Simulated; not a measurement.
# Where V_Al-O_N puts its levels in the gap of AlN (F-43m), part 2 of 2

Wanted: the transition levels of a complex in AlN (F-43m), from a cell of 54 host atoms with 1 site emptied and O put on another atom's site.

Place-levels on r2SCAN runs: charge-transition levels and formation energies with image-charge correction and potential alignment at the atomic sites; PAW set soft_1.

So far: The starting structure; What was run first.

### Step 3. place-levels, r2SCAN

A charged cell interacts with its images and the background, and its potential has another zero than the host's. place-levels removes the first by a point-charge model, screened by the static dielectric constant since the ions have relaxed around the charge, and the second by comparing potentials at atoms far from the defect.

The host is a run of the defect-free crystal in the same cutoffs, grids and k-points, so that basis and sampling errors cancel in part in the differences. The host is run in a cell of 2 atoms on a matching mesh. Its band edges are searched through the zone by a band path, so the gap is smaller than, or equal to, that on the mesh. Chemical potentials are energies per atom of Al (fcc), N (N2 molecule) and O (O2 molecule), run with the same functional and cutoff.

levels.point.yaml reads:

```yaml
host:
  run: host.point.run
states: [qm3_M1.point.run, qm2.point.run, qm2_M2.point.run, qm1_M1.point.run, q0.point.run, q0_M2.point.run, qp1_M1.point.run]
geometry_from:
  qm3_M1.point.run: qm3_M1.relax.run
  qm2.point.run: qm2.relax.run
  qm2_M2.point.run: qm2_M2.relax.run
  qm1_M1.point.run: qm1_M1.relax.run
  q0.point.run: q0.relax.run
  q0_M2.point.run: q0_M2.relax.run
  qp1_M1.point.run: qp1_M1.relax.run
  host.point.run: host.relax.run
chemical_potentials:
  Al:
    energy: -540.418346
    dataset: <sha256 of the dataset>
  "N":
    energy: -384.814403
    dataset: "<sha256 of the dataset>"
  O:
    energy: -565.989614
    dataset: <sha256 of the dataset>
epsilon: 4.64
static_epsilon: 8.51
vertical:
  - { from: qm3_M1.point.run, to: qm3_M1.point_neutral.run }
  - { from: qm2.point.run, to: qm2.point_neutral.run }
  - { from: qm2_M2.point.run, to: qm2_M2.point_neutral.run }
  - { from: qm1_M1.point.run, to: qm1_M1.point_neutral.run }
  - { from: qp1_M1.point.run, to: qp1_M1.point_neutral.run }
```

Command:

```console
$ dft place-levels levels.point.yaml -- --threads 4 --pin off --max-ram 7536MiB
```

Log:

```text
[... repeated set-up lines and file paths are left out, and long positions are rounded to six places ...]
(+1/0) 0.750 eV above the valence edge, 3.168 eV under the conduction edge
(0/-1) 1.801 eV above the valence edge, 2.118 eV under the conduction edge
(-1/-2) 2.499 eV above the valence edge, 1.419 eV under the conduction edge
(-2/-3) 4.748 eV above the valence edge (+5.855 eV without the band-filling correction), in the conduction band
formation energy of charge +1: +3.807 eV with the Fermi level at the valence edge
formation energy of charge 0: +4.557 eV with the Fermi level at the valence edge
formation energy of charge -1: +6.358 eV with the Fermi level at the valence edge
formation energy of charge -2: +8.857 eV with the Fermi level at the valence edge
formation energy of charge -3: +13.604 eV with the Fermi level at the valence edge
vertical -3 to 0: no energy, since no alignment is typed
  the change from vertical[0].from (qm3_M1.point.run) to vertical[0].to (qm3_M1.point_neutral.run): by its potential at epsilon 4.64 it stands at 0.332 0.763 0.796, with an rms radius of about 2.7 Å (1.6 1.4 1.6 Å across the planes of the cell's vectors); [...]
vertical -2 to 0: no energy, since no alignment is typed
  the change from vertical[1].from (qm2.point.run) to vertical[1].to (qm2.point_neutral.run): by its potential at epsilon 4.64 it stands at 0.389 0.769 0.723, with an rms radius of about 2.1 Å (1.5 0.0 1.5 Å across the planes of the cell's vectors); [...]
vertical -2 to 0: no energy, since no alignment is typed
  the change from vertical[2].from (qm2_M2.point.run) to vertical[2].to (qm2_M2.point_neutral.run): by its spins about the atoms it stands at 0.003 0.773 0.713, with an rms radius of about 3.0 Å (1.8 1.8 1.6 Å across the planes of the cell's vectors); [...]
vertical -1 to 0: no energy, since no alignment is typed
  the change from vertical[3].from (qm1_M1.point.run) to vertical[3].to (qm1_M1.point_neutral.run): by its potential at epsilon 4.64 it stands at 0.421 0.769 0.726, with an rms radius of about 2.1 Å (1.4 0.0 1.7 Å across the planes of the cell's vectors); [...]
vertical +1 to 0: no energy, since no alignment is typed
  the change from vertical[4].from (qp1_M1.point.run) to vertical[4].to (qp1_M1.point_neutral.run): by its potential at epsilon 4.64 it stands at 0.358 0.758 0.691, with an rms radius of about 1.2 Å (0.9 0.0 0.9 Å across the planes of the cell's vectors); [...]
  edges by r2scan, gap 3.918 eV; the host is sampled to repeats of 18.54 Å
  the defect's cells are sampled to repeats of 18.54 Å, like sampling
  charge +1: -24711.4847 eV with its correction of -0.111 eV, at epsilon 8.51, aligned at sites: -0.4070 eV, mean over 16 atomic sites at or beyond 4.63 Å from the defect at [0.3750, 0.5417, 0.7083], with +0.000000 for the charge's moments and without [...]
  charge 0: +0.000 eV for its dipole among its images, +0.000 omitted
  charge -1: -24695.5327 eV with its correction of +0.674 eV, at epsilon 8.51, aligned at sites: -0.3779 eV, mean over 16 atomic sites at or beyond 4.63 Å from the defect at [0.3750, 0.5417, 0.7083], with -0.000000 for the charge's moments and without [...]
  charge -2: -24686.3330 eV with its correction of +1.882 eV, at epsilon 8.51, aligned at sites: -0.3491 eV, mean over 16 atomic sites at or beyond 4.63 Å from the defect at [0.3750, 0.5417, 0.7083], with -0.000000 for the charge's moments and without [...]
  charge -3: -24673.7774 eV with its correction of +3.412 eV, at epsilon 8.51, aligned at sites: -0.2494 eV, mean over 16 atomic sites at or beyond 4.63 Å from the defect at [0.3750, 0.5417, 0.7083], with -0.000000 for the charge's moments and without [...]
  charge 0: states[4] (q0.point.run) stands 0.669 eV higher, with a moment of 0.00 μB against 2.00
  charge -2: states[2] (qm2_M2.point.run) stands 2.944 eV higher, with a moment of 2.00 μB against 0.00
  of states[6] (qp1_M1.point.run): stability_check_not_made
  of states[5] (q0_M2.point.run): stability_check_not_made
  of states[3] (qm1_M1.point.run): it parts from the run at its places by a charge that spreads by about 1.7 Å along one vector (1.3 Å or more is wide), by its potential at epsilon 4.64, taken for that of held ions (one typed too small widens it), where the [...]
  of states[1] (qm2.point.run): it parts from the run at its places by a charge that spreads by about 1.5 Å along one vector (1.3 Å or more is wide), by its potential at epsilon 4.64, taken for that of held ions (one typed too small widens it), where the cell [...]
  of states[0] (qm3_M1.point.run): it parts from the run at its places by a charge that spreads by about 1.6 Å along one vector (1.3 Å or more is wide), by its potential at epsilon 4.64, taken for that of held ions (one typed too small widens it), where the [...]
  of states[4] (q0.point.run): its displacements don't fall off away from the defect: farther atoms stand 0.017 Å off the host's places. [...]
  of states[2] (qm2_M2.point.run): it parts from the run at its places by a charge that spreads by about 1.8 Å along one vector (1.3 Å or more is wide), by the spins about the atoms, where the cell does not tell a trapped carrier from a band state. [...]
  of vertical[0].from (qm3_M1.point.run): its displacements don't fall off away from the defect: farther atoms stand 0.018 Å off the host's places. [...]
  vertical[0].to (qm3_M1.point_neutral.run): levels filled in part (TS 0.003 eV): its energy is of no whole electron's
  of vertical[0].to (qm3_M1.point_neutral.run): its displacements don't fall off away from the defect: farther atoms stand 0.018 Å off the host's places. [...]
  of vertical[1].from (qm2.point.run): its displacements don't fall off away from the defect: farther atoms stand 0.018 Å off the host's places. [...]
  vertical[1].to (qm2.point_neutral.run): levels filled in part (TS 0.003 eV): its energy is of no whole electron's
  of vertical[1].to (qm2.point_neutral.run): its displacements don't fall off away from the defect: farther atoms stand 0.018 Å off the host's places. [...]
  of vertical[2].from (qm2_M2.point.run): its displacements don't fall off away from the defect: farther atoms stand 0.037 Å off the host's places. [...]
  of vertical[2].to (qm2_M2.point_neutral.run): its displacements don't fall off away from the defect: farther atoms stand 0.037 Å off the host's places. [...]
  of vertical[3].from (qm1_M1.point.run): its displacements don't fall off away from the defect: farther atoms stand 0.012 Å off the host's places. [...]
  of vertical[3].to (qm1_M1.point_neutral.run): its displacements don't fall off away from the defect: farther atoms stand 0.012 Å off the host's places. [...]
  of vertical[4].from (qp1_M1.point.run): stability_check_not_made
  vertical[4].to (qp1_M1.point_neutral.run): levels filled in part (TS 0.003 eV): its energy is of no whole electron's
```

It took 0.78 s on 4 threads of Arm Neoverse V1, shared host.

Levels between the charges placed, in eV above the valence top:

|  | gap (eV) | (+1/0) | (0/−1) | (−1/−2) | (−2/−3) |
| --- | --- | --- | --- | --- | --- |
| r2SCAN | 3.92 | 0.75 | 1.80 | 2.50 | 4.75 |

Corrections by state:

| charge | moment (μB) | image terms and alignment (eV) | band filling (eV) | ε used | over the lowest of its charge, as the program ranks them, band filling apart (eV) |
| --- | --- | --- | --- | --- | --- |
| +1 | 1.0 | -0.111 | - | 8.51 | 0.000 |
| 0 | 2.0 | 0.000 | - | - | 0.000 |
| −1 | 1.0 | 0.674 | - | 8.51 | 0.000 |
| −2 | 0.0 | 1.882 | - | 8.51 | 0.000 |
| −3 | 1.0 | 3.412 | -1.107 | 8.51 | 0.000 |
| 0 | 0.0 | 0.000 | - | - | 0.669 |
| −2 | 2.0 | 1.789 | - | 8.51 | 2.944 |

The charged structures listed were also run neutral, and place-levels reads from each pair, by the potential or the spins, how wide the charge is by which they differ; that can be the carrier of either run.

| charge | rms radius (Å) | spread where it is widest against the cell (Å) | wide from (Å) | reading |
| --- | --- | --- | --- | --- |
| +1 | 1.2 | 0.90 | 1.31 | narrow |
| −1 | 2.1 | 1.65 | 1.31 | wide |
| −2 | 2.1 | 1.50 | 1.31 | wide |
| −3 | 2.7 | 1.65 | 1.31 | wide |

The neutral runs of these pairs need not share the spin of the lowest neutral state, and very wide values only mean spread over the cell.

From the program's caveats on the states, each cut to its opening words:

- charge +1 (1 μB), 0 (2 μB), −1 (1 μB), −3 (1 μB), −2 (2 μB): flagged: stability check not made
- charge −1 (1 μB): it parts from the run at its places by a charge that spreads by about 1.7 Å along one vector (1.3 Å or more is wide), by its potential at epsilon 4.64, taken [...]
- charge −1 (1 μB): the host's ions (past the first shell or, of a walk that freed a part, those that it held) aren't shown at rest: they stand up to 0.059 Å off their sites, 0.80 [...]
- charge −1 (1 μB): the far atoms show a dipole or second moment of the defect's charge, for which the correction takes or leaves out 0.381 eV: further moments aren't read, and [...]
- charge −1 (1 μB): its displacements don't fall off away from the defect: farther atoms stand 0.012 Å off the host's places
- charge −2: it parts from the run at its places by a charge that spreads by about 1.5 Å along one vector (1.3 Å or more is wide), by its potential at epsilon 4.64, taken [...]
- charge −2: its alignment with the host at atomic sites is doubtful: the mean over the far sites moves by +0.0611 eV from their farther parts to their nearer, more than [...]
- charge −2: the far atoms show a dipole or second moment of the defect's charge, for which the correction takes or leaves out 1.11 eV: further moments aren't read, and the [...]
- charge −2, −3 (1 μB): its displacements don't fall off away from the defect: farther atoms stand 0.018 Å off the host's places
- charge −3 (1 μB): it parts from the run at its places by a charge that spreads by about 1.6 Å along one vector (1.3 Å or more is wide), by its potential at epsilon 4.64, taken [...]
- charge −3 (1 μB): a band-filling correction moves a carrier to the host's band edge, which changes its energy by -1.107 eV
- charge −3 (1 μB): its alignment with the host at atomic sites is doubtful: the mean over the far sites moves by +0.0615 eV from their farther parts to their nearer, more than [...]
- charge −3 (1 μB): the host's ions (past the first shell or, of a walk that freed a part, those that it held) aren't shown at rest: they stand up to 0.124 Å off their sites, 0.49 [...]
- charge −3 (1 μB): the far atoms show a dipole or second moment of the defect's charge, for which the correction takes or leaves out 0.809 eV: further moments aren't read, and [...]

The host's formation energy from the elements is -1.603 eV per atom; it sets how far the chemical potentials can move.

Limit set by the element alone; other compounds of these elements are not counted. Chemical potentials from the elements' reference states: Al 0.00 eV, N -3.21 eV, O 0.00 eV. Formation energy by charge state (Al-rich; gap 3.92 eV):

| charge | at valence top (eV) | at conduction bottom (eV) | correction included (eV) |
| --- | --- | --- | --- |
| +1 | 0.60 | 4.52 | -0.11 |
| 0 | 1.35 | 1.35 | 0.00 |
| −1 | 3.15 | -0.77 | 0.67 |
| −2 | 5.65 | -2.19 | 1.88 |
| −3 | 10.40 | -1.36 | 2.30 |

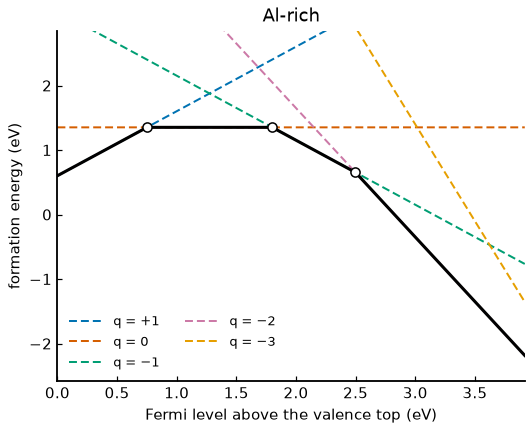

Formation energy against Fermi level; the thick line follows the lowest charge state and circles mark the transition levels.

Limit set by the element alone; other compounds of these elements are not counted. Chemical potentials from the elements' reference states: N 0.00 eV, Al -3.21 eV, O 0.00 eV. Formation energies (N-rich), with the Fermi level at the valence top and at the conduction bottom (gap 3.92 eV):

| charge | at valence top (eV) | at conduction bottom (eV) | correction included (eV) |
| --- | --- | --- | --- |
| +1 | 0.60 | 4.52 | -0.11 |
| 0 | 1.35 | 1.35 | 0.00 |
| −1 | 3.15 | -0.77 | 0.67 |
| −2 | 5.65 | -2.19 | 1.88 |
| −3 | 10.40 | -1.36 | 2.30 |

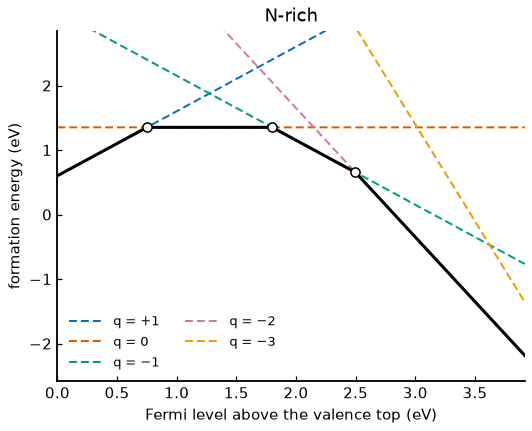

Formation energy against Fermi level; the thick line follows the lowest charge state and circles mark the transition levels.

### Step 4. The same at the relaxations' own k-points

The relaxations' own energies give the levels at their sampling, for comparison.

levels.relax_mesh.yaml reads:

```yaml
host:
  run: host.relax.run
states: [qm3_M1.relax.run, qm2.relax.run, qm2_M2.relax.run, qm1_M1.relax.run, q0.relax.run, q0_M2.relax.run, qp1_M1.relax.run]
chemical_potentials:
  Al:
    energy: -540.418346
    dataset: <sha256 of the dataset>
  "N":
    energy: -384.814403
    dataset: "<sha256 of the dataset>"
  O:
    energy: -565.989614
    dataset: <sha256 of the dataset>
```

Command:

```console
$ dft place-levels levels.relax_mesh.yaml -- --threads 4 --pin off --max-ram 7536MiB
```

Log:

```text
(+1/0) 0.686 eV above the valence edge, 3.184 eV under the conduction edge
(0/-1) 1.875 eV above the valence edge, 1.996 eV under the conduction edge
(-1/-2) 2.593 eV above the valence edge, 1.277 eV under the conduction edge
[...]
formation energy of charge +1: +3.428 eV with the Fermi level at the valence edge
formation energy of charge 0: +4.114 eV with the Fermi level at the valence edge
formation energy of charge -1: +5.989 eV with the Fermi level at the valence edge
formation energy of charge -2: +8.582 eV with the Fermi level at the valence edge
formation energy of charge -3: +13.230 eV with the Fermi level at the valence edge
  edges by r2scan, gap 3.870 eV; the host is sampled to repeats of 9.27 Å
[... the lines on each state left out ...]
```

The job ended after 0.22 s (4 threads).

Levels between neighbouring charges, in eV above the valence top:

|  | gap (eV) | (+1/0) | (0/−1) | (−1/−2) | (−2/−3) |
| --- | --- | --- | --- | --- | --- |
| one point at (¼, ¼, ¼) | 3.87 | 0.69 | 1.87 | 2.59 | 4.65 |
| a 2×2×2 shifted mesh | 3.92 | 0.75 | 1.80 | 2.50 | 4.75 |

Going from one point at (¼, ¼, ¼) to a 2×2×2 shifted mesh moves the levels that carry no band-filling term by up to 0.09 eV and formation energies against the elements by up to 0.44 eV; band-filling terms, which differ between samplings, are in these energies.

### Step 5. Results

```yaml
gap_of_the_host: 3.92 eV (r2SCAN)
level_plus_1_over_0: 0.75 eV above the valence top
level_0_minus_1: 1.80 eV above the valence top
level_minus_1_minus_2: 2.50 eV above the valence top
level_minus_2_minus_3: 4.75 eV above the valence top, past the conduction bottom (5.85 eV above the valence top without the band-filling term)
lowest_of_the_charges_placed_just_above_the_valence_top_0p02_ev: +1
lowest_of_the_charges_placed_just_below_the_conduction_bottom_0p02_ev: −2
lowest_formation_energy_at_mid_gap_of_the_charges_run_al_rich: 1.19 eV
lowest_formation_energy_at_mid_gap_of_the_charges_run_n_rich: 1.19 eV
```

**Reading.** Of the charges placed (−3, −2, −1, 0 and +1), the lowest changes at 0.75 eV (+1/0), 1.80 eV (0/−1) and 2.50 eV (−1/−2) above the valence top, in a gap of 3.92 eV. Charges above +1 were not placed, so these runs say nothing of levels that involve them. States placed: +1 at 1 μB; 0 at 2 μB and 0 μB; −1 at 1 μB; −2 at 0 μB and 2 μB; −3 at 1 μB. Other spin states or structures, where not listed, weren't placed. The program finds carriers beyond a band edge of the host and adds a band-filling term at charge −3 (-1.11 eV); steps to such a charge show no bound level, and a defect level inside a band would be read the same way. Corrections reach 3.4 eV, so the cell is small for these charges and their levels are rough. O is taken at its element; compounds, which aren't counted here, bound the chemical potentials and would shift these formation energies. Going from one point at (¼, ¼, ¼) to a 2×2×2 shifted mesh moves the levels that carry no band-filling term by up to 0.09 eV and formation energies against the elements by up to 0.44 eV; band-filling terms, which differ between samplings, are in these energies. The program doubts the alignment of potentials for at least one state, a sign that the cell is small. Limits: r2SCAN makes the gap too small and tends to spread out bound carriers; where a gas molecule sets a chemical potential or the host's formation energy, its binding is uncorrected; force components of up to 0.37 eV/Å remain in a run at the final settings.

[Logs are printed without paths, hosts, clocks, repeated set-up lines and the standing remarks that a program may print on its own settings, such as how far it seeks lower states.]

[Hosts, paths, dates, database ids (printed as entryN), source tags and the programs' standing remarks are cut or masked in the printed files.]

[Where a table of states has a column of steps, it counts the stored structures, which are thinned; the runs took as many ionic steps or more.]

[A defect's name tells the site on which it was built; relaxed atoms can leave that site.]

[For some hosts the program warned that the k-mesh of the response run may be too coarse for force constants and the static dielectric constant; such warnings are not shown here.]
